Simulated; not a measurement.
**C₃H₈SSi: single points with varied inputs**

How do the results and run time of C₃H₈SSi respond when the settings are drawn wide?

Program: an electronic-structure code, Gaussian basis. Level of theory: the settings change from run to run. These are calculated values, not measurements.

## Step 1: The geometry

The geometry comes from an earlier relaxation with PBE0-D4 in a triple-zeta def2 set; it is a stationary point, not always the lowest conformer.

SMILES `C=CCS[SiH3]`, 13 atoms, charge 0, spin multiplicity 1.

Atoms are counted from 1 here; the program's logs count them from 0.

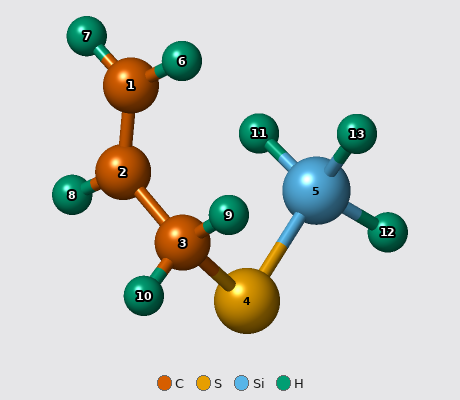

The geometry (carbon orange, sulfur amber, silicon blue, hydrogen teal); atoms are numbered from 1 in the order of the file.

## Step 2: wPBEh/def2-TZVPP

This run has atoms shaken by 0.03 Å, a point charge of 2.00 e beside it.

Input file in.yaml:

```yaml
crystal:
  periodic: [false, false, false]
  atoms:
    - {symbol: C, position_ang: [-1.398332, -0.714361, 0.979490]}
    - {symbol: C, position_ang: [-0.265809, -1.123807, 0.569413]}
    - {symbol: C, position_ang: [0.956249, -0.414032, 0.853623]}
    - {symbol: S, position_ang: [1.856630, 0.097258, -0.727208]}
    - {symbol: Si, position_ang: [0.378112, 1.244216, -1.502615]}
    - {symbol: H, position_ang: [-1.543939, 0.215361, 1.526766]}
    - {symbol: H, position_ang: [-2.362748, -1.284385, 0.794322]}
    - {symbol: H, position_ang: [-0.169876, -2.076628, 0.010585]}
    - {symbol: H, position_ang: [0.829651, 0.449975, 1.517060]}
    - {symbol: H, position_ang: [1.784760, -1.053082, 1.299874]}
    - {symbol: H, position_ang: [-0.756717, 0.515246, -2.186075]}
    - {symbol: H, position_ang: [1.043834, 2.005064, -2.634467]}
    - {symbol: H, position_ang: [-0.256901, 2.187135, -0.526591]}
basis:
  gaussian: {orbitals: def2-TZVPP, point_charges: [{charge: 2.00, position_ang: [5.397, 0.475, 0.350]}]}
hamiltonian: {xc: {name: wPBEh}}
output: {forces: true}
```

Started as:

```
dft run in.yaml --threads 4 --pin off --events-out ev --progress --plain --max-ram 10444MiB
```

Standard output, cut to the lines that bear on the results:

```text
Functional definition: wPBEh
  name "wPBEh"
  cite "Heyd, Scuseria & Ernzerhof, J. Chem. Phys. 118, 8207 (2003) doi:10.1063/1.1564060"
  cite "Krukau, Vydrov, Izmaylov & Scuseria, J. Chem. Phys. 125, 224106 (2006) doi:10.1063/1.2404663"
  cite "Heyd & Scuseria, J. Chem. Phys. 120, 7274 (2004) doi:10.1063/1.1668634"
  cite "Ernzerhof & Perdew, J. Chem. Phys. 109, 3313 (1998) doi:10.1063/1.476928"
  cite "Perdew, Burke & Ernzerhof, Phys. Rev. Lett. 77, 3865 (1996) doi:10.1103/PhysRevLett.77.3865"
  parent pbe
[...]
1618 factors; their error is unknown
134 factors; integrals over basis functions are off by at most 4.7e-7 eV
[...]
mean field -21946.91644284 eV, -806.5343031200 hartree, gradient 1.9e-5 eV, S^2 0.000000; 0 other end points of the search recorded, 0 dependent functions left out
[...]
reference -21946.91648938 eV, -806.5343048303 hartree; 28, 28 occupied and 261, 261 virtual orbitals, 1618 factors
Total energy: -21946.91648938 eV, -806.5343048303 hartree
Atom 0 at    -1.398332    -0.714361     0.979490 Å, force    -5.089797     0.578695     0.958152 eV/Å
Atom 1 at    -0.265809    -1.123807     0.569413 Å, force     2.462806    -2.442124    -1.537055 eV/Å
Atom 2 at     0.956249    -0.414032     0.853623 Å, force     2.801244    -0.214872     0.656133 eV/Å
Atom 3 at     1.856630     0.097258    -0.727208 Å, force     2.182026    -1.113632     1.734395 eV/Å
Atom 4 at     0.378112     1.244216    -1.502615 Å, force    -2.459053     2.170579    -2.438176 eV/Å
Atom 5 at    -1.543939     0.215361     1.526766 Å, force     0.153710    -0.089463    -0.003058 eV/Å
Atom 6 at    -2.362748    -1.284385     0.794322 Å, force     1.406358     0.702709     0.190458 eV/Å
Atom 7 at    -0.169876    -2.076628     0.010585 Å, force    -0.059867     0.644710     0.328520 eV/Å
Atom 8 at     0.829651     0.449975     1.517060 Å, force    -0.078853    -0.033525    -0.356727 eV/Å
Atom 9 at     1.784760    -1.053082     1.299874 Å, force    -1.223972     0.384099    -0.179316 eV/Å
Atom 10 at    -0.756717     0.515246    -2.186075 Å, force     0.576052    -0.105460     0.449580 eV/Å
Atom 11 at     1.043834     2.005064    -2.634467 Å, force    -0.051930    -0.201043     0.558354 eV/Å
Atom 12 at    -0.256901     2.187135    -0.526591 Å, force     0.427671    -0.234871     0.057882 eV/Å
Dipole moment:    -1.287952    -0.126008     0.242971 e Å
```

Wall time 6 s (4 threads of Arm Neoverse V2, shared host); peak memory 1.1 GiB.

Largest force 5.211 eV/Å, dipole 6.32 D.

## Step 3: revPBE/aug-cc-pVTZ

Options: D3(BJ) dispersion, high accuracy.

Input file in.yaml:

```yaml
crystal:
  periodic: [false, false, false]
  atoms:
    - {symbol: C, position_ang: [-1.455552, -0.720521, 0.977493]}
    - {symbol: C, position_ang: [-0.263193, -1.160192, 0.597743]}
    - {symbol: C, position_ang: [1.008535, -0.441530, 0.864860]}
    - {symbol: S, position_ang: [1.860188, 0.072401, -0.675549]}
    - {symbol: Si, position_ang: [0.343423, 1.277319, -1.564232]}
    - {symbol: H, position_ang: [-1.567101, 0.205045, 1.533708]}
    - {symbol: H, position_ang: [-2.360410, -1.270054, 0.747104]}
    - {symbol: H, position_ang: [-0.179102, -2.083125, 0.029582]}
    - {symbol: H, position_ang: [0.845305, 0.436407, 1.492243]}
    - {symbol: H, position_ang: [1.733810, -1.089064, 1.363728]}
    - {symbol: H, position_ang: [-0.772054, 0.493052, -2.150844]}
    - {symbol: H, position_ang: [1.039001, 2.023725, -2.642410]}
    - {symbol: H, position_ang: [-0.212450, 2.221736, -0.558626]}
basis:
  gaussian: {orbitals: aug-cc-pVTZ}
hamiltonian: {xc: {name: revPBE}, dispersion: d3bj}
accuracy: high
output: {forces: true}
```

The command is unchanged.

Standard output, cut to the lines that bear on the results:

```text
Functional definition: revPBE
  name "revPBE"
  cite "Zhang & Yang, Phys. Rev. Lett. 80, 890 (1998) doi:10.1103/PhysRevLett.80.890"
  cite "Perdew, Burke & Ernzerhof, Phys. Rev. Lett. 77, 3865 (1996) doi:10.1103/PhysRevLett.77.3865"
[...]
6383 factors; integrals over basis functions are off by at most 3.5e-9 eV
[...]
mean field -21951.59708052 eV, -806.7063133823 hartree, gradient 5.6e-8 eV, S^2 0.000000; 0 other end points of the search recorded, 0 dependent functions left out
[...]
reference -21951.59709111 eV, -806.7063137715 hartree; 28, 28 occupied and 394, 394 virtual orbitals, 6383 factors
Total energy: -21952.43703927 eV, -806.7371812969 hartree
Atom 0 at    -1.455552    -0.720521     0.977493 Å, force    -0.500011     0.171966     0.149950 eV/Å
Atom 1 at    -0.263193    -1.160192     0.597743 Å, force     0.369209    -0.242007    -0.133722 eV/Å
[...]
Atom 3 at     1.860188     0.072401    -0.675549 Å, force     0.570010    -0.080678    -0.278049 eV/Å
Atom 4 at     0.343423     1.277319    -1.564232 Å, force    -0.149313     0.109284    -0.082709 eV/Å
Atom 5 at    -1.567101     0.205045     1.533708 Å, force    -0.036892     0.201161     0.112044 eV/Å
Atom 6 at    -2.360410    -1.270054     0.747104 Å, force    -0.214905    -0.110157    -0.046340 eV/Å
Atom 7 at    -0.179102    -2.083125     0.029582 Å, force     0.033979    -0.190100    -0.126641 eV/Å
Atom 8 at     0.845305     0.436407     1.492243 Å, force    -0.030330     0.181251     0.132673 eV/Å
Atom 9 at     1.733810    -1.089064     1.363728 Å, force     0.159967    -0.130555     0.102094 eV/Å
Atom 10 at    -0.772054     0.493052    -2.150844 Å, force    -0.178801    -0.119560    -0.086942 eV/Å
Atom 11 at     1.039001     2.023725    -2.642410 Å, force     0.106531     0.114063    -0.164498 eV/Å
Atom 12 at    -0.212450     2.221736    -0.558626 Å, force    -0.088601     0.143542     0.151085 eV/Å
Dipole moment:    -0.203893    -0.057477     0.209587 e Å
```

Run time: 61 s. Hardware: 4 threads of Arm Neoverse V2, shared host; peak memory 6.6 GiB.

Largest force 0.639 eV/Å, dipole 1.43 D.

## Step 4: wB97X-V/cc-pVDZ

Options: a grid of angular degree 23.

in.yaml, as its differences from that of step 3:

```diff
@@ -17,5 +17,4 @@
 basis:
-  gaussian: {orbitals: aug-cc-pVTZ}
-hamiltonian: {xc: {name: revPBE}, dispersion: d3bj}
-accuracy: high
+  gaussian: {orbitals: cc-pVDZ, final_grid: {core_spheres: 8, valence_spheres: 7, degree: 23}}
+hamiltonian: {xc: {name: wB97X-V}}
 output: {forces: true}
```

Same command.

Standard output, cut to the lines that bear on the results:

```text
Functional definition: wB97X-V
  name "wB97X-V"
  cite "Mardirossian & Head-Gordon, Phys. Chem. Chem. Phys. 16, 9904 (2014) doi:10.1039/C3CP54374A"
  cite "Becke, J. Chem. Phys. 107, 8554 (1997) doi:10.1063/1.475007"
  cite "Vydrov & Van Voorhis, J. Chem. Phys. 133, 244103 (2010) doi:10.1063/1.3521275"
[...]
      + integral(e_c_pw_opposite_spin*poly(b97_u_opposite, cos0, cos1)) + vv10(b, c)
1113 factors; integrals over basis functions are off by at most 1.0e-3 eV
391 factors; integrals over basis functions are off by at most 7.6e-6 eV
[...]
mean field -21950.56428133 eV, -806.6683587119 hartree, gradient 5.5e-5 eV, S^2 0.000000; 0 other end points of the search recorded, 0 dependent functions left out
[...]
reference -21950.56427909 eV, -806.6683586297 hartree; 28, 28 occupied and 90, 90 virtual orbitals, 1113 factors
Total energy: -21950.56427909 eV, -806.6683586297 hartree
[...]
Atom 3 at     1.860188     0.072401    -0.675549 Å, force     0.371837    -0.158571    -0.017975 eV/Å
Atom 4 at     0.343423     1.277319    -1.564232 Å, force    -0.143328     0.149203    -0.123664 eV/Å
Atom 5 at    -1.567101     0.205045     1.533708 Å, force    -0.028949     0.334667     0.203597 eV/Å
Atom 6 at    -2.360410    -1.270054     0.747104 Å, force    -0.321380    -0.206264    -0.085156 eV/Å
Atom 7 at    -0.179102    -2.083125     0.029582 Å, force     0.025706    -0.324692    -0.195670 eV/Å
Atom 8 at     0.845305     0.436407     1.492243 Å, force    -0.053096     0.279007     0.229899 eV/Å
Atom 9 at     1.733810    -1.089064     1.363728 Å, force     0.195126    -0.190624     0.180239 eV/Å
Atom 10 at    -0.772054     0.493052    -2.150844 Å, force    -0.139576    -0.119549    -0.076690 eV/Å
Atom 11 at     1.039001     2.023725    -2.642410 Å, force     0.087472     0.104068    -0.142312 eV/Å
Atom 12 at    -0.212450     2.221736    -0.558626 Å, force    -0.064494     0.121829     0.141517 eV/Å
Dipole moment:    -0.246502    -0.041399     0.200402 e Å
```

Wall time 3 s (4 threads of Arm Neoverse V2, shared host); peak memory 0.31 GiB.

Largest force 0.405 eV/Å, dipole 1.54 D.

## Step 5: revPBE/def2-SVP

This run has atoms shaken by 0.15 Å, D4 dispersion.

Input file in.yaml:

```yaml
crystal:
  periodic: [false, false, false]
  atoms:
    - {symbol: C, position_ang: [-1.400927, -0.633689, 0.852868]}
    - {symbol: C, position_ang: [-0.421094, -1.089332, 0.650671]}
    - {symbol: C, position_ang: [1.054448, -0.509212, 0.947963]}
    - {symbol: S, position_ang: [1.772345, 0.175164, -0.879438]}
    - {symbol: Si, position_ang: [0.426509, 1.417125, -1.318953]}
    - {symbol: H, position_ang: [-1.661166, 0.122903, 1.266297]}
    - {symbol: H, position_ang: [-2.142560, -1.262525, 0.806989]}
    - {symbol: H, position_ang: [-0.247787, -2.050679, 0.280356]}
    - {symbol: H, position_ang: [0.945079, 0.630128, 1.715152]}
    - {symbol: H, position_ang: [1.538352, -1.436165, 1.259417]}
    - {symbol: H, position_ang: [-0.771925, 0.514066, -2.542098]}
    - {symbol: H, position_ang: [0.773901, 2.206226, -2.407263]}
    - {symbol: H, position_ang: [-0.057378, 2.120074, -0.648455]}
basis:
  gaussian: {orbitals: def2-SVP}
hamiltonian: {xc: {name: revPBE}, dispersion: d4}
```

Same command.

Standard output:

```text
Functional definition: revPBE
  name "revPBE"
  cite "Zhang & Yang, Phys. Rev. Lett. 80, 890 (1998) doi:10.1103/PhysRevLett.80.890"
  cite "Perdew, Burke & Ernzerhof, Phys. Rev. Lett. 77, 3865 (1996) doi:10.1103/PhysRevLett.77.3865"
  parameter kappa = 1.245
  parameter beta = 0.06672455060314922
  exchange = pbe_x(kappa = kappa, mu = beta*pi^2/3)
  correlation = pbe_c(beta = beta)
1339 factors; their error is unknown
mean field evaluation 1: about -21918.5207 eV, gradient 6.6e1 eV
mean field evaluation 2: about -21887.7132 eV, gradient 1.2e2 eV
mean field evaluation 4: about -21930.0035 eV, gradient 1.3e1 eV
mean field evaluation 8: about -21930.4786 eV, gradient 3.5e-1 eV
mean field evaluation 16: about -21930.3909 eV, gradient 8.9e-4 eV
mean field -21930.39090702 eV, -805.9270008802 hartree, gradient 4.7e-5 eV, S^2 0.000000; 0 other end points of the search recorded, 0 dependent functions left out
reference -21930.39095364 eV, -805.9270025935 hartree; 28, 28 occupied and 90, 90 virtual orbitals, 1339 factors
Total energy: -21931.49784347 eV, -805.9676800443 hartree
```

Run time: 0.95 s. Hardware: 4 threads of Arm Neoverse V2, shared host.

## Step 6: B3LYP/STO-3G

Set apart from the defaults: D3(BJ) with three-body dispersion.

Input file in.yaml:

```yaml
crystal:
  periodic: [false, false, false]
  atoms:
    - {symbol: C, position_ang: [-1.455552, -0.720521, 0.977493]}
    - {symbol: C, position_ang: [-0.263193, -1.160192, 0.597743]}
    - {symbol: C, position_ang: [1.008535, -0.441530, 0.864860]}
    - {symbol: S, position_ang: [1.860188, 0.072401, -0.675549]}
    - {symbol: Si, position_ang: [0.343423, 1.277319, -1.564232]}
    - {symbol: H, position_ang: [-1.567101, 0.205045, 1.533708]}
    - {symbol: H, position_ang: [-2.360410, -1.270054, 0.747104]}
    - {symbol: H, position_ang: [-0.179102, -2.083125, 0.029582]}
    - {symbol: H, position_ang: [0.845305, 0.436407, 1.492243]}
    - {symbol: H, position_ang: [1.733810, -1.089064, 1.363728]}
    - {symbol: H, position_ang: [-0.772054, 0.493052, -2.150844]}
    - {symbol: H, position_ang: [1.039001, 2.023725, -2.642410]}
    - {symbol: H, position_ang: [-0.212450, 2.221736, -0.558626]}
basis:
  gaussian: {orbitals: STO-3G}
hamiltonian: {xc: {name: B3LYP}, dispersion: d3bjatm}
```

The command is unchanged.

Standard output, cut to the lines that bear on the results:

```text
Functional definition: B3LYP
  name "B3LYP"
  cite "Stephens, Devlin, Chabalowski & Frisch, J. Phys. Chem. 98, 11623 (1994) doi:10.1021/j100096a001"
  cite "Becke, Phys. Rev. A 38, 3098 (1988) doi:10.1103/PhysRevA.38.3098"
  cite "Lee, Yang & Parr, Phys. Rev. B 37, 785 (1988) doi:10.1103/PhysRevB.37.785"
  cite "Vosko, Wilk & Nusair, Can. J. Phys. 58, 1200 (1980) doi:10.1139/p80-159"
[...]
512 factors; integrals over basis functions are off by at most 4.5e-5 eV
[...]
mean field -21704.28884346 eV, -797.6179033019 hartree, gradient 4.6e-5 eV, S^2 0.000000; 0 other end points of the search recorded, 0 dependent functions left out
reference -21704.28905144 eV, -797.6179109450 hartree; 28, 28 occupied and 13, 13 virtual orbitals, 512 factors
Total energy: -21704.89738397 eV, -797.6402667531 hartree
```

Run time: 0.45 s. Hardware: 4 threads of Arm Neoverse V2, shared host.

## Step 7: BLYP/6-31G*

in.yaml, as its differences from that of step 6:

```diff
@@ -17,3 +17,4 @@
 basis:
-  gaussian: {orbitals: STO-3G}
-hamiltonian: {xc: {name: B3LYP}, dispersion: d3bjatm}
+  gaussian: {orbitals: "6-31G*"}
+hamiltonian: {xc: {name: BLYP}}
+output: {forces: true}
```

Same command.

Standard output, cut to the lines that bear on the results:

```text
Functional definition: BLYP
  name "BLYP"
  cite "Becke, Phys. Rev. A 38, 3098 (1988) doi:10.1103/PhysRevA.38.3098"
  cite "Lee, Yang & Parr, Phys. Rev. B 37, 785 (1988) doi:10.1103/PhysRevB.37.785"
[...]
1269 factors; their error is unknown
[...]
mean field -21950.83666295 eV, -806.6783685521 hartree, gradient 1.8e-5 eV, S^2 0.000000; 0 other end points of the search recorded, 0 dependent functions left out
[...]
reference -21950.83700346 eV, -806.6783810653 hartree; 28, 28 occupied and 71, 71 virtual orbitals, 1269 factors
Total energy: -21950.83700346 eV, -806.6783810653 hartree
Atom 0 at    -1.455552    -0.720521     0.977493 Å, force    -0.725569     0.205657     0.227145 eV/Å
Atom 1 at    -0.263193    -1.160192     0.597743 Å, force     0.420730    -0.402170    -0.135827 eV/Å
Atom 2 at     1.008535    -0.441530     0.864860 Å, force    -0.009585    -0.109637     0.425647 eV/Å
Atom 3 at     1.860188     0.072401    -0.675549 Å, force     0.943156    -0.030618    -0.538179 eV/Å
Atom 4 at     0.343423     1.277319    -1.564232 Å, force    -0.243367     0.227490    -0.232030 eV/Å
Atom 5 at    -1.567101     0.205045     1.533708 Å, force    -0.094336     0.275192     0.186953 eV/Å
Atom 6 at    -2.360410    -1.270054     0.747104 Å, force    -0.337001    -0.142645    -0.045792 eV/Å
Atom 7 at    -0.179102    -2.083125     0.029582 Å, force     0.044115    -0.302244    -0.174571 eV/Å
Atom 8 at     0.845305     0.436407     1.492243 Å, force    -0.046846     0.249837     0.255489 eV/Å
Atom 9 at     1.733810    -1.089064     1.363728 Å, force     0.240199    -0.187995     0.197137 eV/Å
Atom 10 at    -0.772054     0.493052    -2.150844 Å, force    -0.165672    -0.047617    -0.111767 eV/Å
Atom 11 at     1.039001     2.023725    -2.642410 Å, force     0.067158     0.108881    -0.147618 eV/Å
Atom 12 at    -0.212450     2.221736    -0.558626 Å, force    -0.092981     0.155870     0.093412 eV/Å
Dipole moment:    -0.261673    -0.055215     0.224493 e Å
```

Run time: 1.1 s. Hardware: 4 threads of Arm Neoverse V2, shared host.

Largest force 1.086 eV/Å, dipole 1.68 D.

## Step 8: wB97/def2-SVPD

Set apart from the defaults: atoms shaken by 0.08 Å.

Input file in.yaml:

```yaml
crystal:
  periodic: [false, false, false]
  atoms:
    - {symbol: C, position_ang: [-1.537150, -0.811537, 0.975505]}
    - {symbol: C, position_ang: [-0.326254, -1.190674, 0.575670]}
    - {symbol: C, position_ang: [1.040330, -0.434778, 0.797694]}
    - {symbol: S, position_ang: [1.731729, 0.058046, -0.775459]}
    - {symbol: Si, position_ang: [0.291129, 1.282510, -1.460264]}
    - {symbol: H, position_ang: [-1.607776, 0.133326, 1.639219]}
    - {symbol: H, position_ang: [-2.367480, -1.276227, 0.826337]}
    - {symbol: H, position_ang: [-0.133642, -2.173149, 0.006711]}
    - {symbol: H, position_ang: [0.766180, 0.312655, 1.574926]}
    - {symbol: H, position_ang: [1.839507, -1.059834, 1.386709]}
    - {symbol: H, position_ang: [-0.792502, 0.407701, -2.134344]}
    - {symbol: H, position_ang: [1.227772, 2.061883, -2.667131]}
    - {symbol: H, position_ang: [-0.304766, 2.241784, -0.446329]}
basis:
  gaussian: {orbitals: def2-SVPD}
hamiltonian: {xc: {name: wB97}}
output: {forces: true}
```

Launched as before.

Standard output, cut to the lines that bear on the results:

```text
Functional definition: wB97
  name "wB97"
  cite "Chai & Head-Gordon, J. Chem. Phys. 128, 084106 (2008) doi:10.1063/1.2834918"
  cite "Becke, J. Chem. Phys. 107, 8554 (1997) doi:10.1063/1.475007"
[...]
  # The coefficients of nought are those of the uniform gas.
[...]
      + integral(e_c_pw_opposite_spin*poly(b97_u_opposite, 1, cos1, cos2, cos3, cos4))
1517 factors; their error is unknown
781 factors; integrals over basis functions are off by at most 2.8e-5 eV
[...]
mean field -21943.86578539 eV, -806.4221935266 hartree, gradient 2.5e-5 eV, S^2 0.000000; 0 other end points of the search recorded, 0 dependent functions left out
[...]
reference -21943.86576972 eV, -806.4221929507 hartree; 28, 28 occupied and 147, 147 virtual orbitals, 1517 factors
Total energy: -21943.86576972 eV, -806.4221929507 hartree
[...]
Atom 3 at     1.731729     0.058046    -0.775459 Å, force     2.327128    -1.081728     1.287607 eV/Å
Atom 4 at     0.291129     1.282510    -1.460264 Å, force    -1.045155     2.136845    -3.290674 eV/Å
Atom 5 at    -1.607776     0.133326     1.639219 Å, force     0.041157    -1.278201    -1.133853 eV/Å
Atom 6 at    -2.367480    -1.276227     0.826337 Å, force    -5.626683    -3.498196    -1.263781 eV/Å
Atom 7 at    -0.133642    -2.173149     0.006711 Å, force    -0.719843     1.341666     0.565133 eV/Å
Atom 8 at     0.766180     0.312655     1.574926 Å, force     0.504794     0.693539    -0.776732 eV/Å
Atom 9 at     1.839507    -1.059834     1.386709 Å, force    -1.438160     0.602781    -1.378250 eV/Å
Atom 10 at    -0.792502     0.407701    -2.134344 Å, force     0.432285     0.847072     0.381579 eV/Å
Atom 11 at     1.227772     2.061883    -2.667131 Å, force    -1.700535    -0.952416     1.739336 eV/Å
Atom 12 at    -0.304766     2.241784    -0.446329 Å, force     0.265318    -0.319872    -0.330039 eV/Å
Dipole moment:    -0.237348    -0.072020     0.334195 e Å
```

Wall time 6 s (4 threads of Arm Neoverse V2, shared host); peak memory 0.45 GiB.

Largest force 8.283 eV/Å, dipole 2.00 D.

(Part 1 of 2 ends here.)
